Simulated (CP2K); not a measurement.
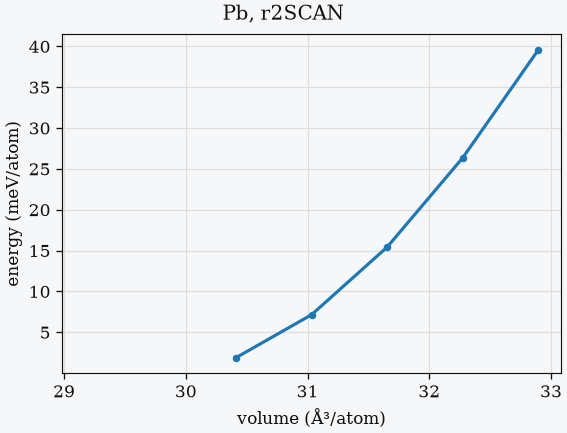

The picture above shows the energy against volume for Pb, space group Im-3m (No. 229).

Cell as given: a = 3.429 Å, b = 3.429 Å, c = 3.429 Å, α = 109.47°, β = 109.47°, γ = 109.47°; 1 atom.

Method: DFT in Gaussian orbitals with a plane-wave density, no spin polarisation; energies at scaled volumes of the given cell, shape and fractions fixed, counted from the fit's minimum, third-order Birch-Murnaghan fit (CP2K 2026.2). Level: r2SCAN.

| setting | value |
| --- | --- |
| k mesh | 9×9×9 |
| occupations | Fermi–Dirac |
| smearing width | 0.05 eV |
| potentials | GTH SCAN with UZH TZVP basis |
| density cutoff | 9184 eV |
| program settings | ngrids 4, basis sets Pb TZVP-MOLOPT-SCAN-GTH-q4, cutoff ry 675 Ry, rel cutoff ry 60 Ry |

The points at volume 29.17 Å³/atom and 29.79 Å³/atom are left out of the plot. What values does the calculation give there?

```tsv
volume (Å³/atom)	energy (meV/atom)
29.17	1.89
29.79	0.03
```

Keep in mind: spin-orbit coupling left out, heavy elements.

The r2SCAN equation of state behind this took 2.9 min of wall time on one thread of AMD EPYC 7R43 (Zen 3). The host was shared with other jobs, which can slow a run.
